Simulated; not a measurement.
**Run report: ZnS, single-point calculation**

The run: single-point calculation of ZnS (2 atoms in the cell). Method and program: DFT, LDA, PAW with the program's default frozen-core files, scalar-relativistic; levels at fixed fractional wave vectors of a strained or displaced cell, no spin polarisation.

The structure derives from an entry of the Crystallography Open Database. It belongs to a series of runs on one base structure; here: atom 1 moved by [-0.01, -0.01, -0.01] Å, PAW files. Figures and captions count atoms from 1; the log counts them from 0 in places.

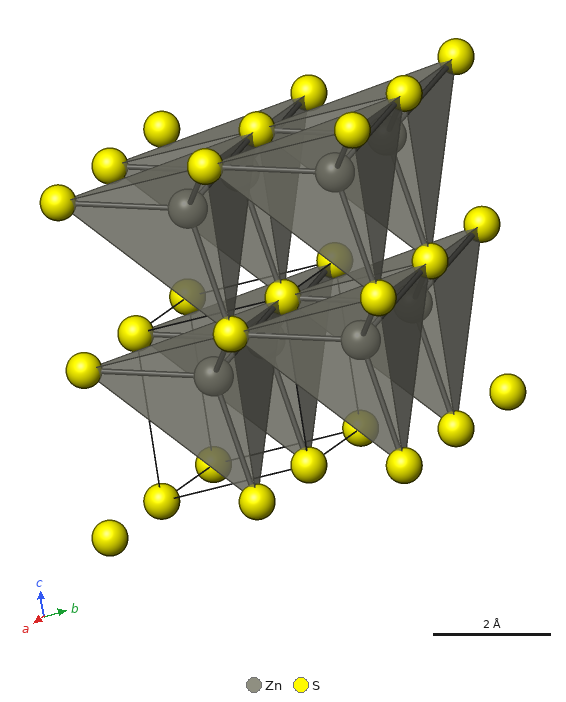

Fig. 1: The structure (polyhedral view of the cell of the calculation, repeated 2 × 2 × 2, seen slightly off an axis; polyhedra are completed across the faces of the cell).

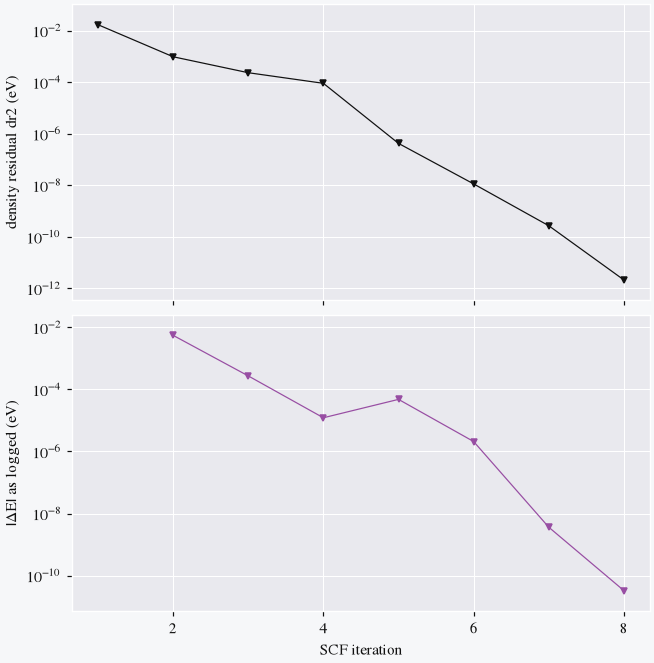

Fig. 2: Convergence of the self-consistent field: density residual dr2 and size of the energy change against the SCF iteration. The residual falls at every step.

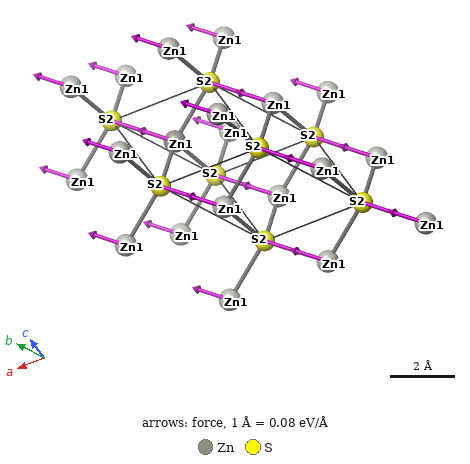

Fig. 3: Forces on the atoms as pink arrows (ball-and-stick view of the cell of the calculation, seen at an oblique angle; neighbours outside the cell are drawn fainter; atoms are numbered from 1 in the order of the input). The largest act on S2 (0.11 eV/Å); Zn1 (0.11 eV/Å). The geometry is not a stationary point of this energy.

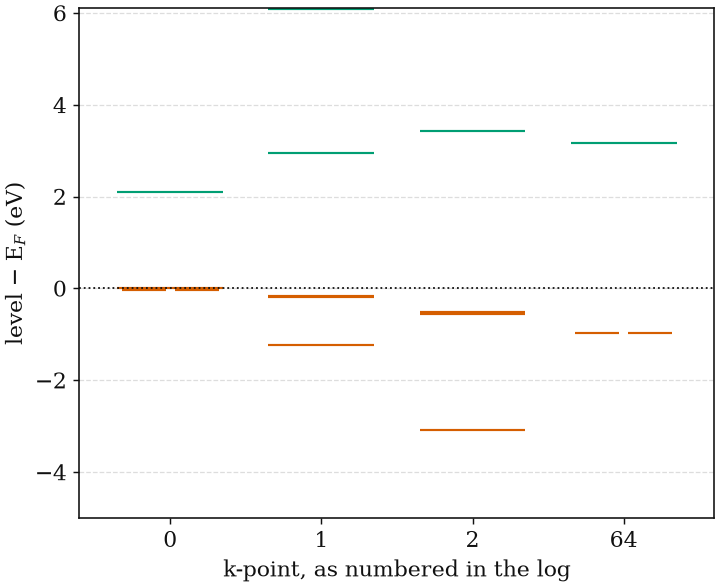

Fig. 4: Kohn–Sham levels near the Fermi level (dotted) at the few k-points that the log prints; levels within 0.02 eV of each other stand side by side. Among these points the highest filled and lowest empty levels are 2.11 eV apart, which is the gap on the mesh.

The input and output of the run follow.

Input
```yaml
crystal:
  lattice:
    - [0.0, 2.64846912639, 2.64846912639]
    - [2.64846912639, 0.0, 2.64846912639]
    - [2.64846912639, 2.64846912639, 0.0]
  atoms:
    - { symbol: Zn, position: [0.748112116939, 0.748112116939, 0.748112116939] }
    - { symbol: S, position: [0.0, 0.0, 0.0] }
kpoints:
  mp_grid: { grid: [8, 8, 8] }
scf:
  occupations: { method: fixed }
  convergence: { dr2_threshold: 1.0e-10 }
hamiltonian:
  xc: lda
  pseudopotentials: { kind: paw }
output:
  forces: true
  stress: true
  eigenstates:
    kpoints:
      - [0.0, 0.0, 0.0]
      - [0.5, 0.5, 0.0]
      - [0.5, 0.0, 0.5]
      - [0.0, 0.5, 0.5]
      - [0.0, 0.5, 0.0]
      - [0.5, 0.0, 0.0]
      - [0.0, 0.0, 0.5]
      - [0.5, 0.5, 0.5]
  eigenvalues: true
```

Command:
```bash
dft run input.yaml --threads 1 --pin off --max-ram 3072MiB --backend cpu --events-out ev --progress --plain --runs-dir out
```

Log
```
Engine: dft, x86_64-unknown-linux-gnu
Pseudopotentials: kind: paw
Pseudopotential: Zn, paw, valence charge 12, recommended cutoff 420 eV (normal), Zn.paw
Pseudopotential: S, paw, valence charge 6, recommended cutoff 420 eV (normal), S.paw
Functional definition: SPW92
  exchange = slater_x
  correlation = pw_c
Crystal: 2 atoms, lattice volume = 37.155 Å³
Basis set: ecut = 420 eV, 725 PW (Γ)
Bands: 13, of which v1, the nominal top of the filled ones, is band 9 counted from 1 (8 counted from 0)
Symmetry: 6 space group operations
Space group: R3m (ITA 160), of the structure as read, at distance tolerance 3.3e-5 Å
k-points: 65 of 512 (time reversal used)
Non-local potential: Zn, projectors of the file, l = 0: 2, l = 1: 2, l = 2: 3, l = 3: 1
Non-local potential: S, projectors of the file, l = 0: 2, l = 1: 2, l = 2: 2
PAW form: soft (Blöchl's): semilocal exchange-correlation on the pseudo side does not see the compensation charge
PAW frozen core: Zn, regenerated for the run's functional, and the local potential with it (the file was generated under x = pbe(κ = 0.804, μ = 0.2195149727645171), c = pbe(β = 0.06672455060314922))
PAW frozen core: S, regenerated for the run's functional, and the local potential with it (the file was generated under x = pbe(κ = 0.804, μ = 0.2195149727645171), c = pbe(β = 0.06672455060314922))
PAW one-centre angular grid: Zn, 590 points (default); XC on 64 Gauss nodes
PAW one-centre angular grid: S, 110 points (default); XC on 64 Gauss nodes
Initial density: superposition of atomic densities (neutral atoms: chi_scale 0, normalization atom), corrected by the library's trained network
Initial wavefunctions: pseudopotential atomic-orbital guess
Functional: x = slater, c = lda
SCF iter   1: F=—  HF=-4117.443939 eV  |F-HF|=—  |Δ(HF+E_count)|=         —  Δρ=7.14e-3  dr2=1.69e-2  ethr=1.77e-3  ⟨swp⟩=5.0  Hψ=4553  notcnv=0  defer=117
preconditioner: auto → none  [insulator: Δε(μ)=2.041 eV  Ē_g=12.422 eV  n_scr=14 (ndim 8)  ℏωp=25.8 eV  f_vac=0.017  ε∞_Penn≈5.3]
SCF iter   2: F=—  HF=-4117.438395 eV  |F-HF|=—  |Δ(HF+E_count)|=   5.54e-3  Δρ=2.33e-3  dr2=9.64e-4  ethr=9.38e-5  ⟨swp⟩=3.0  Hψ=2057  notcnv=0  defer=127
SCF iter   3: F=—  HF=-4117.438122 eV  |F-HF|=—  |Δ(HF+E_count)|=   2.73e-4  Δρ=1.20e-3  dr2=2.32e-4  ethr=5.36e-6  ⟨swp⟩=2.8  Hψ=1519  notcnv=0  defer=127
SCF iter   4: F=—  HF=-4117.438110 eV  |F-HF|=—  |Δ(HF+E_count)|=   1.22e-5  Δρ=5.71e-4  dr2=9.00e-5  ethr=1.29e-6  ⟨swp⟩=2.0  Hψ=1485  notcnv=0  defer=117
SCF iter   5: F=—  HF=-4117.438062 eV  |F-HF|=—  |Δ(HF+E_count)|=   4.78e-5  Δρ=3.26e-5  dr2=4.21e-7  ethr=5.00e-7  ⟨swp⟩=2.0  Hψ=1440  notcnv=0  defer=63
SCF iter   6: F=—  HF=-4117.438060 eV  |F-HF|=—  |Δ(HF+E_count)|=   2.09e-6  Δρ=8.19e-6  dr2=1.13e-8  ethr=2.34e-9  ⟨swp⟩=2.4  Hψ=1450  notcnv=0
SCF iter   7: F=—  HF=-4117.438060 eV  |F-HF|=—  |Δ(HF+E_count)|=   3.62e-9  Δρ=1.34e-6  dr2=2.70e-10  ethr=6.29e-11  ⟨swp⟩=2.1  Hψ=1251  notcnv=0
SCF iter   8: F=-4117.438060 eV  HF=-4117.438060 eV  |F-HF|=1.82e-12  |Δ(HF+E_count)|=  3.27e-11  Δρ=8.32e-8  dr2=2.13e-12  ethr=1.00e-12  ⟨swp⟩=5.0  Hψ=3875  notcnv=0
SCF 1 converged in 8 iterations: F = -4117.438060 eV  dr2 = 2.13e-12
  greatest PAW one-centre occupation: 0.983 electrons in one spin orbital (limit 2), on the Zn atom at site 0 (counted from 0), in its partial waves of l = 2
NSCF: frozen V_eff on 8 k-points
SCF converged after 8 iterations
Free energy (F): -4117.438060 eV
Harris-Foulkes:  -4117.438060 eV  (|F-HF|=1.82e-12)
Internal energy: -4117.438060 eV  (E = F + TS)
E sigma→0 (E₀):  -4117.438060 eV
Fermi energy:    6.332238 eV
--- Per-component energies (eV) ---
  E_band       = 8.835103
  E_kinetic    = 240.258759
  E_local      = -2006.469324  (includes V_loc(G=0)·N_el)
  E_nonlocal   = 645.929659
  E_hartree    = 837.119201
  E_xc         = -232.604036
  E_vxc        = -142.321169  (∫ρ·V_xc dr)
  E_paw        = -2324.686816  (= ΣΔE_a)
  E_vpaw       = -402.800853  (= ΣTr[D̂ρ^β])
  E_aug_tail   = -0.000369  (compensation charges beyond the density's cutoff)
  E_ewald      = -1278.695474
  E_core_change = 1.710339  (= ΣΔE_core)
  E_smearing   = -0.000000  (= −TS)
  E_closure    = -0.000000  (closes the sum)
  Σ components = -4117.438060   (vs F -4117.438060, Δ=0.00e0)
--- Forces (eV/Å), atoms counted from 1 ---
  atom   1  Zn     0.06432014     0.06432014     0.06432014
  atom   2  S     -0.06432023    -0.06432023    -0.06432023
  max |Σ_I F_I| component: 8.48e-8 eV/Å
--- Stress (GPa, compression-positive) ---
        0.001375      -0.279647      -0.279647
       -0.279647       0.001375      -0.279647
       -0.279647      -0.279647       0.001375
  P = ⅓ Tr σ = 0.0014 GPa (0.014 kbar)
--- Band table (eV; the first three rows and the last of 65) ---
  k-point 0: bands = ["-7.2513", "-0.4374", "-0.4374", "-0.4118", "0.1260", "0.1260", "6.3056", "6.3056", "6.3322", "8.4399", "12.4775", "12.4910", "12.4910"]
  k-point 1: bands = ["-7.1190", "-0.4404", "-0.4127", "-0.3902", "0.1235", "0.1239", "5.1054", "6.1341", "6.1640", "9.2826", "12.4261", "12.7495", "12.7758"]
  k-point 2: bands = ["-6.7705", "-0.4051", "-0.3581", "-0.3408", "0.1258", "0.1277", "3.2549", "5.7651", "5.8084", "9.7507", "13.1193", "13.1922", "13.1962"]
  k-point 64: bands = ["-6.1913", "-0.3177", "-0.3177", "0.1626", "0.1626", "0.3458", "0.5827", "5.3572", "5.3572", "9.4921", "13.0086", "13.0086", "15.1260"]
```

Summary

```csv
quantity,value
outcome,converged
space group (tolerance 0.01 Å),R3m (160)
electrons treated,18
free energy,−4117.4381 eV
Fermi energy,6.332 eV
gap on the k-point mesh,2.11 eV
pressure,0.00 GPa
largest force (length of the vector),0.111 eV/Å
hardware,"1 thread of Intel Xeon (Granite Rapids), 16 GiB of memory available, shared host"
wall time,2.5 s
peak memory,0.37 GiB
```
